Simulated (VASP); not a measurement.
# Bands of Ag along high-symmetry lines

Silver (Ag) in the cubic space group Fm3̄m; a = 4.085 Å. The bands below were computed with PBE and spin–orbit coupling in VASP (14 × 14 × 14 k-points). Zero is the Fermi level.

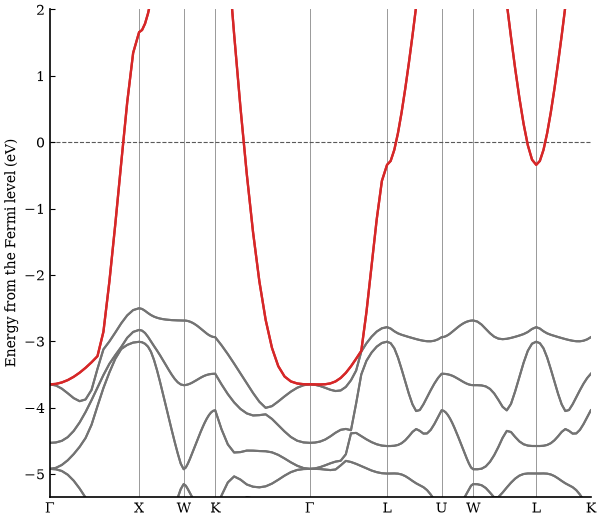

One band crosses the Fermi level on these lines, each for both spins, so there is no gap. It runs from −3.65 eV between Γ and L (about 13 % of the way from Γ) to 5.85 eV at W.

Cost of the run (VASP, SCF and bands, PBE, spin-orbit, Ag, 1 atom, k-mesh 14×14×14, cutoff 400 eV): 51 s of wall time on 2 MPI ranks of Intel Xeon 6975P-C (Granite Rapids), shared host.
